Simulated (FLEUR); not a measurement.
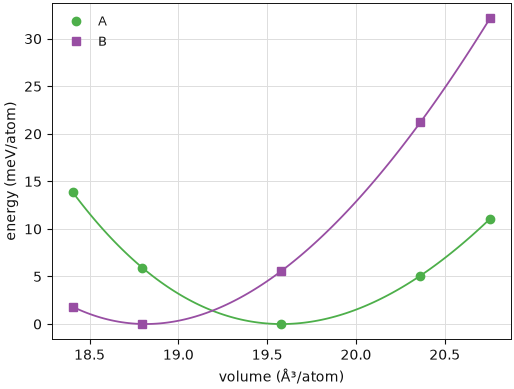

The figure compares two calculations of the energy against volume, each curve from its own zero. The first is for GaGe₃, space group Pm-3m (No. 221).

The cell holds 4 atoms.

Computed with FLEUR MaX-R8.1 (later development tree): all-electron LAPW DFT, no spin polarisation; energies at scaled volumes of the given cell, shape and fractions fixed, counted from the fit's minimum, third-order Birch-Murnaghan fit. Level: PBE.

- k mesh: 6×6×6
- occupations: Fermi–Dirac
- smearing width: 0.05 eV
- potentials: all electron
- program settings: basis FLAPW, kmax 4.1 1/bohr

In the second, the level changes from PBE to r2SCAN.

### Which of A and B is the second calculation, and what did the change do?

B. The equilibrium volume falls from 19.58 to 18.82 Å³/atom (−3.9 %) and the bulk modulus rises from 56.1 to 62.1 GPa (+11 %).

V0 and the bulk modulus come from third-order Birch–Murnaghan fits.
